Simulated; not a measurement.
# How the atoms sit in MoCl₆

MoCl₆ (space group P3̄1m, No. 162), with a = 6.124 Å and c = 5.493 Å. The picture shows the structure after relaxing cell and atoms with PBEsol.

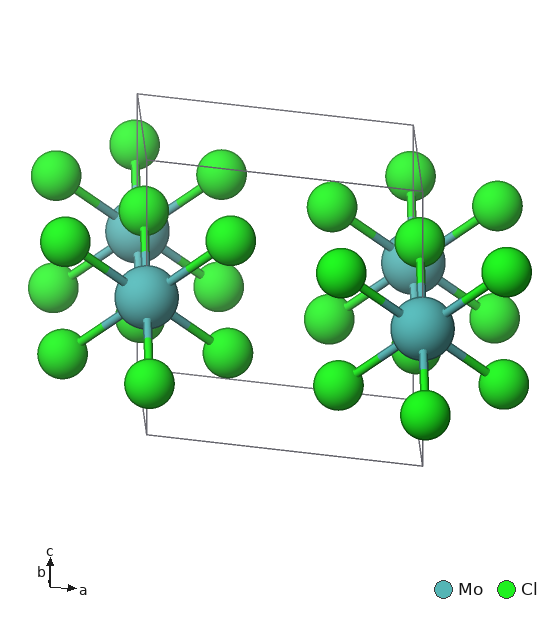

Thin lines mark the conventional cell. Atoms beyond the cell are drawn where they complete the neighbours of those inside.

Around each Mo lie six Cl, at the corners of a regular octahedron, 2.29 Å away. No two MoCl₆ octahedra have an atom in common. Each Cl is bound to one Mo. The bonds drawn end within small groups of atoms, which aren't bound to one another.

With 1 formula unit in a cell of 178.4 Å³ the density is 2.87 g/cm³. Whether MoCl₆ takes this structure at room conditions isn't tested here.

The run (cell relaxation, PBEsol, MoCl6, 7 atoms, k-mesh 5×5×5, cutoff 420 eV) took 25 s on 1 thread of Intel Xeon 6975P-C (Granite Rapids), shared host.
